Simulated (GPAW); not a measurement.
# CdS (Greenockite): convergence and level of theory in optics

Aim: to see which settings the spectrum of CdS (Greenockite) depends on, and what each costs. The cell comes from an older database entry, whose edges can differ from later determinations, mostly by under a per cent.

Main program and level: GPAW 26.7.0; DFT, PBE, plane-wave PAW (GPAW data sets), scalar-relativistic, RPA, optical limit.

The database entry behind the starting cell differs from later determinations by our own check (about 0.35 % long), so it need not match the best structure at ambient conditions.

### Step 1. Starting point

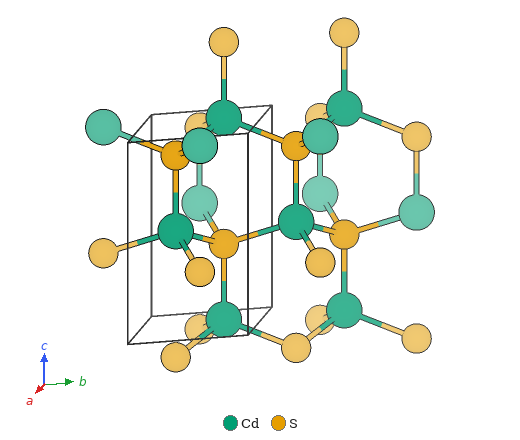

The starting structure, seen slightly off an axis (cadmium teal, sulfur orange). 1×2×1 cells are drawn. Some periodic images of atoms are drawn too.

### Step 2. Ground state

The self-consistent density comes first; it also tells whether there is a gap, which decides the occupations and the need for a Drude term.

This step: DFT, PBE, plane-wave PAW (GPAW data sets), scalar-relativistic, ground state (GPAW 26.7.0).

File gs.py:

```python
from ase import Atoms
from ase.dft.bandgap import bandgap
from gpaw import GPAW, PW, FermiDirac

atoms = Atoms(['Cd', 'Cd', 'S', 'S'],
              cell=[[4.149999999997, 0.000000000000, 0.000000000000],
                    [-2.074999999998, 3.594005425703, 0.000000000000],
                    [0.000000000000, 0.000000000000, 6.737000000000]],
              scaled_positions=[[0.666666666667, 0.333333333333, 0.500000000000],
                                [0.333333333333, 0.666666666667, 0.000000000000],
                                [0.666666666667, 0.333333333333, 0.875000000000],
                                [0.333333333333, 0.666666666667, 0.375000000000]],
              pbc=[True, True, True])
atoms.calc = GPAW(mode=PW(500), xc='PBE', kpts={'size': (6, 6, 4), 'gamma': True},
                  occupations=FermiDirac(0.05), maxiter=150, txt='gs.txt')
print('energy (eV)', atoms.get_potential_energy())
print('Fermi level (eV)', atoms.calc.get_fermi_level())
print('valence electrons', atoms.calc.get_number_of_electrons())
print('gap (eV)', bandgap(atoms.calc, output=None)[0])
print('direct gap (eV)', bandgap(atoms.calc, direct=True, output=None)[0])
atoms.calc.write('gs.gpw')
```

Command:

```
OMP_NUM_THREADS=1 python gs.py
```

Numbers of over 12 decimals in the logs are rounded to 6 here.

What it wrote:

```text
__  _  _
 | _ |_)|_||  |
 |__||  | ||/\| - 26.7.0

Versions:
  Python: 3.12.14
  ASE:    3.29.0
  Numpy:  2.5.5
  Scipy:  1.18.1
  Libxc:  7.0.0

Input parameters:
  mode=PW(ecut=500.0),
  kpts=MonkhorstPack(size=(6, 6, 4), gamma=True),
  maxiter=150,
  occupations=Occupations(name='fermi-dirac', width=0.05, fixmagmom=False),
  xc=XC(name='PBE')

Diagonalizing LCAO Hamiltonian
Converting LCAO to pw mode

            S

[...]
|         10 |        -3.654 |     2.000 |
|         11 |        -3.319 |     2.000 |
[...]
|         24 |        10.994 |     0.000 |
|         25 |        11.130 |     0.000 |

Gap: 1.178 eV
Transition (v -> c):
  (s=0, k=0, n=17, [0.00, 0.00, 0.00]) -> (s=0, k=0, n=18, [0.00, 0.00, 0.00])
No difference between direct/indirect transitions

--- standard output ---
energy (eV) -12.654909
Fermi level (eV) 4.080543
valence electrons 36.0
gap (eV) 1.178088
direct gap (eV) 1.178088
[key lines of the parts left out:]
Converged in 9 steps
Free energy:     -12.654909
dipole moment: (-0.000014, -0.000014, -18.973195)  # |e|*Ang
```

The job ended after 30 s (1 thread of Arm Neoverse V1, shared host; peak memory 0.19 GiB).

This step gave:

```
energy                 : -12.65 eV
Fermi energy           : 4.081 eV
gap on the k-mesh      : 1.178 eV
direct gap on the mesh : 1.178 eV
electrons              : 36
```

There is a gap, 1.18 eV on this mesh (points off the mesh can give less), so no carriers' term is needed.

### Step 3. Bands for the response

The response needs many more empty bands than the density does.

This step: DFT, PBE, plane-wave PAW (GPAW data sets), scalar-relativistic, bands at fixed density (GPAW 26.7.0).

File nscf.py:

```python
from ase.dft.bandgap import bandgap
from gpaw import GPAW, FermiDirac

calc = GPAW('gs.gpw').fixed_density(kpts={'size': (9, 9, 5), 'gamma': True}, nbands=72, convergence={'bands': 66},
                                    occupations=FermiDirac(0.001), txt='nscf.txt')
print('gap (eV)', bandgap(calc, output=None)[0])
print('direct gap (eV)', bandgap(calc, direct=True, output=None)[0])
print('top band over the Fermi level (eV)', min(calc.get_eigenvalues(kpt=k)[65] for k in range(len(calc.get_ibz_k_points()))) - calc.get_fermi_level())
calc.write('full.gpw', mode='all')
```

Command:

```
OMP_NUM_THREADS=1 python nscf.py
```

What it wrote:

```text
Diagonalizing LCAO Hamiltonian
Converting LCAO to pw mode
convergence criteria:
- Maximum integral of absolute [eigenst]ate change: 4e-08 eV^2 / valence electron
maximum number of iterations: 150

SCF iterations
|iter     |      energy | eigst |  dens |
|iter:   1||             | +3.58 |       |
|iter:   2||             | +2.34 |       |
|iter:   3||             | +1.31 |       |
[...]
|iter:  23||             | -6.81 |       |
|iter:  24||             | -7.16 |       |
|iter:  25||             | -7.47c|       |
SCF steps: 25
  __  _  _
 | _ |_)|_||  |
 |__||  | ||/\| - 26.7.0

Versions:
  Python: 3.12.14
  ASE:    3.29.0
  Numpy:  2.5.5
  Scipy:  1.18.1
  Libxc:  7.0.0

Input parameters:
  mode=PW(ecut=500.0),
  convergence={'bands': 66},
  gpts=array([24, 24, 35]),
  kpts=MonkhorstPack(size=(9, 9, 5), gamma=True),
  maxiter=150,
  nbands=72,
  occupations=Occupations(name='fermi-dirac', width=0.001, fixmagmom=False),
  parallel={},
  xc=XC(name='PBE')

--- standard output ---
gap (eV) 1.178088
direct gap (eV) 1.178088
top band over the Fermi level (eV) 30.036438
```

The job ended after 7.2 min (1 thread; peak memory 0.35 GiB).

### Step 4. Dielectric function, RPA

Transitions between filled and empty bands, summed over the zone, give the optical response, so mesh, band count and broadening shape it.

The induced potential is part of this response.

This step: DFT, PBE, plane-wave PAW (GPAW data sets), scalar-relativistic, RPA, optical limit (GPAW 26.7.0).

File df.py:

```python
from gpaw.response.df import DielectricFunction

df = DielectricFunction('full.gpw', frequencies={'type': 'nonlinear', 'domega0': 0.03, 'omega2': 8},
                        ecut=60,
                        eta=0.1,
                        nbands=66,
                        txt='df.txt')
for direction in ['x', 'z']:
    df.get_dielectric_function(xc='RPA', direction=direction, filename=f'df_{direction}.csv')
```

Command:

```
OMP_NUM_THREADS=1 python df.py
```

What it wrote:

```text
Using integrator: PointIntegrator
NonLinearFrequencyDescriptor(from 0.000 to 46.548 eV, 456 points)
Nonperiodic BCs:  [False False False]
Using integrator: PointIntegrator
NonLinearFrequencyDescriptor(from 0.000 to 46.548 eV, 456 points)
Nonperiodic BCs:  [False False False]

Calculating chi0 body with:
    Ground state adapter containing:
    Number of spins: 1
    Number of kpoints: 405
    Number of irreducible kpoints: 50
    Number of completely occupied states: 18
    Number of partially occupied states: 18

    Linear response parametrization:
    q_c: [0.0, 0.0, 0.0]
[...]
Calculating chi0 optical extensions with:
    Ground state adapter containing:
    Number of spins: 1
    Number of kpoints: 405
    Number of irreducible kpoints: 50
    Number of completely occupied states: 18
    Number of partially occupied states: 18

    Linear response parametrization:
    Number of frequency points: 456
    Planewave cutoff: 60.0
    Number of bands: 66
    Number of planewaves: 111
    Broadening (eta): 0.1
Integrating chi0 head and wings.

Symmetries of q_c:
    Direct symmetries (Uq -> q): 6
    Indirect symmetries (TUq -> q): 6
In total 12 allowed symmetries.

50 groups of equivalent kpoints. 87.654321% reduction.

Integral kind: spectral function wings
```

Wall time 43 s (1 thread); peak memory 0.51 GiB.

Numbers from this step:

| Quantity | Value |
| --- | --- |
| electronic dielectric constant ε∞, mean over x, y and z (by symmetry where fewer were run) | 5.798 |

The Im ε has structure finer than the step of the table below, so its rows give means over 2 eV, whole bins alone (the curve runs from 0 to 21.9 eV). Peaks (eV: height): E ∥ x 1.9: 2.92, 3.4: 4.05, 4.2: 6.78, 5.2: 6.41, 5.7: 5.95, 6.5: 5.56, 7.9: 5.67; E ∥ z 1.2: 2.06, 2.0: 3.84, 3.2: 3.54, 4.1: 6.46, 4.7: 9.97, 6.9: 6.05, 8.0: 6.43.

Sum at mesh points, not converged in k; values under the direct gap are tails of Lorentzian lines. Table of Im ε by photon energy; means over each step:

| photon energy (eV) | E ∥ x | E ∥ z |
| --- | --- | --- |
| 2 | 1.40 | 1.45 |
| 4 | 4.18 | 4.62 |
| 6 | 5.02 | 4.81 |
| 8 | 4.25 | 4.36 |
| 10 | 2.01 | 1.97 |
| 12 | 1.25 | 1.17 |
| 14 | 0.854 | 0.960 |
| 16 | 0.591 | 0.587 |
| 18 | 0.493 | 0.440 |
| 20 | 0.440 | 0.453 |

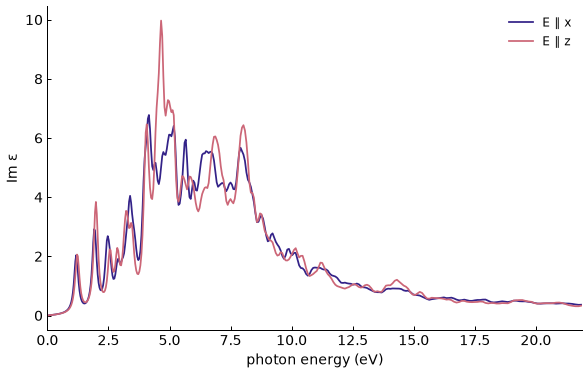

Im ε against photon energy.

### Step 5. ALDA kernel

The adiabatic LDA kernel adds short-range exchange and correlation to the response; in crystals it binds no excitons.

This step: DFT, PBE, plane-wave PAW (GPAW data sets), scalar-relativistic, linear-response TDDFT with the ALDA kernel, optical limit (GPAW 26.7.0).

Changes to df.py since step 4:

```diff
@@ -8,2 +8,2 @@
 for direction in ['x', 'z']:
-    df.get_dielectric_function(xc='RPA', direction=direction, filename=f'df_{direction}.csv')
+    df.get_dielectric_function(xc='ALDA', direction=direction, filename=f'df_{direction}.csv')
```

Command:

```
OMP_NUM_THREADS=1 python df.py
```

What it wrote:

```text
Using integrator: PointIntegrator
NonLinearFrequencyDescriptor(from 0.000 to 46.548 eV, 456 points)
Nonperiodic BCs:  [False False False]
Using integrator: PointIntegrator
NonLinearFrequencyDescriptor(from 0.000 to 46.548 eV, 456 points)
Nonperiodic BCs:  [False False False]

Calculating chi0 body with:
    Ground state adapter containing:
    Number of spins: 1
    Number of kpoints: 405
    Number of irreducible kpoints: 50
    Number of completely occupied states: 18
    Number of partially occupied states: 18

    Linear response parametrization:
    q_c: [0.0, 0.0, 0.0]
[...]
Calculating chi0 optical extensions with:
    Ground state adapter containing:
    Number of spins: 1
    Number of kpoints: 405
    Number of irreducible kpoints: 50
    Number of completely occupied states: 18
    Number of partially occupied states: 18

    Linear response parametrization:
    Number of frequency points: 456
    Planewave cutoff: 60.0
    Number of bands: 66
    Number of planewaves: 111
    Broadening (eta): 0.1
Integrating chi0 head and wings.

Symmetries of q_c:
    Direct symmetries (Uq -> q): 6
    Indirect symmetries (TUq -> q): 6
In total 12 allowed symmetries.

50 groups of equivalent kpoints. 87.654321% reduction.

Integral kind: spectral function wings
```

The job ended after 68 s (1 thread; peak memory 1.2 GiB).

This step gave:

* electronic dielectric constant ε∞, mean over x, y and z (by symmetry where fewer were run): 6.066

The Im ε, E ∥ x has structure finer than the step of the table below, so its rows give means over 2 eV, whole bins alone (the curve runs from 0 to 21.9 eV). Peaks (eV: height): base run 1.9: 2.92, 3.4: 4.05, 4.2: 6.78, 5.2: 6.41, 5.7: 5.95, 6.5: 5.56, 7.9: 5.67; ALDA kernel 1.9: 3.12, 3.4: 4.49, 4.1: 7.53, 5.2: 6.57, 5.6: 6.16, 6.5: 5.79, 7.9: 5.93.

The runs together, line E ∥ x. The Im ε, E ∥ x by photon energy; means over each step:

| photon energy (eV) | base run | ALDA kernel |
| --- | --- | --- |
| 2 | 1.40 | 1.51 |
| 4 | 4.18 | 4.63 |
| 6 | 5.02 | 5.18 |
| 8 | 4.25 | 4.34 |
| 10 | 2.01 | 2.04 |
| 12 | 1.25 | 1.26 |
| 14 | 0.854 | 0.869 |
| 16 | 0.591 | 0.591 |
| 18 | 0.493 | 0.489 |
| 20 | 0.440 | 0.450 |

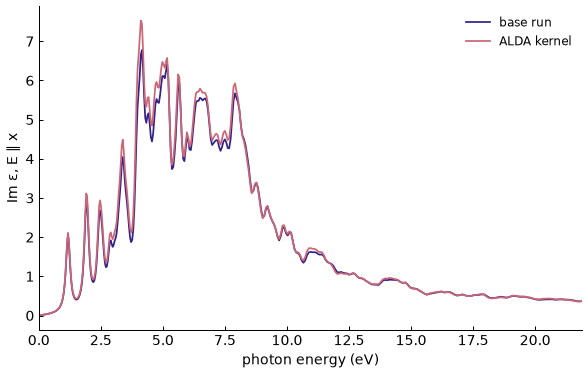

Im ε, E ∥ x, plotted against photon energy.

ε∞ goes from 5.80 to 6.07, at about the same cost with the bands' step included (this step alone took 68 s, against 43 s).

### Step 6. Results

```
electronic dielectric constant ε∞, mean over x, y and z (by symmetry where fewer were run) (RPA) : 5.80
```

ε∞ moves in “ALDA kernel” (+5 %). On the mesh the gap is 1.18 eV and the least direct gap 1.18 eV. In the base spectrum excitons and phonon-assisted transitions are missing; PBE gaps are as a rule too small, which pulls the onset down and ε∞ up. In this version of GPAW the matrix elements of the optical limit are incomplete, which can lower ε − 1 by up to a tenth where first-row anions or d states rule, and shift it by more in d metals. In the base run the sum runs over mesh points 0.19 Å⁻¹ apart with no interpolation, so peaks are partly noise of the mesh; over so small a direct gap single mesh points weigh heavily, so ε∞, n and their changes from run to run can be far off.

[Machine, clock and banner lines and Python warnings are left out of the logs.]

[Logs are printed without paths, hosts, clocks, repeated set-up lines and the standing remarks that a program may print on its own settings, such as how far it seeks lower states.]

[Hosts, paths, dates, database ids (printed as entryN), source tags and the programs' standing remarks are cut or masked in the printed files.]
